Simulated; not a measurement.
# CaSe: reflectivity and absorption

CaSe in the cubic space group Fm3̄m, a = 5.912 Å. The program computed the response with PBEsol, for independent particles, on a mesh of 8 × 8 × 8 k-points, with Gaussian lines of 0.17 eV full width. The curves follow from the dielectric function.

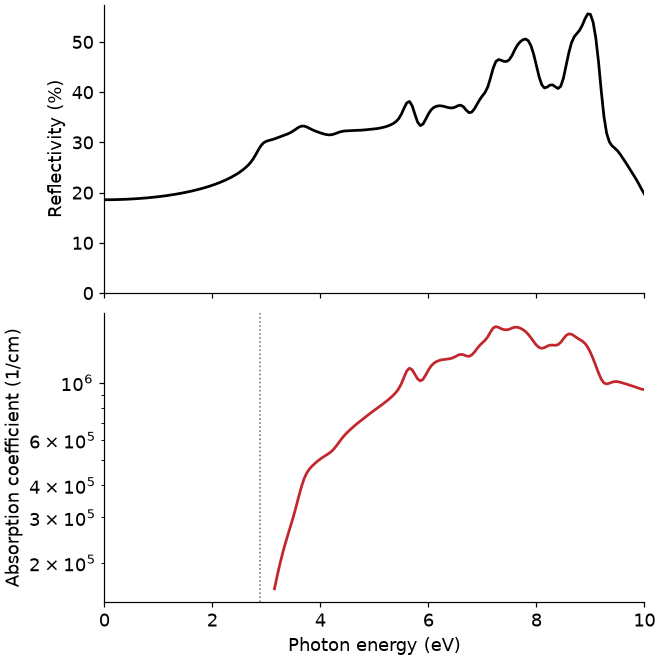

At normal incidence a surface in air reflects 21.4 % of light of 2.0 eV. In the range shown reflectivity peaks at 8.9 eV with 56 %. The dotted line marks the smallest vertical gap on the mesh, 2.88 eV. The absorption curve is drawn from 3.1 eV on, since nearer the gap the width of the lines shapes it. At 4.0 eV the coefficient is 510000 per cm, so the intensity falls to 1/e within 19.7 nm.

Small bumps, above all near the onset, can be left over from the k-mesh. Excitons are missing, so measured absorption is stronger near its onset. Local fields are left out too. The smallest gap of all, 2.00 eV on the mesh, is indirect; the weak absorption that sets in there needs phonons and is missing here. PBEsol as a rule gives too small gaps, so direct absorption probably starts at a higher energy in the real crystal.

The run (SCF and optical response, PBEsol, CaSe, 2 atoms, k-mesh 7×7×7, cutoff 420 eV, dense mesh 8×8×8) took 4.8 s on 4 threads of AMD EPYC 7B13 (Zen 3), shared host.
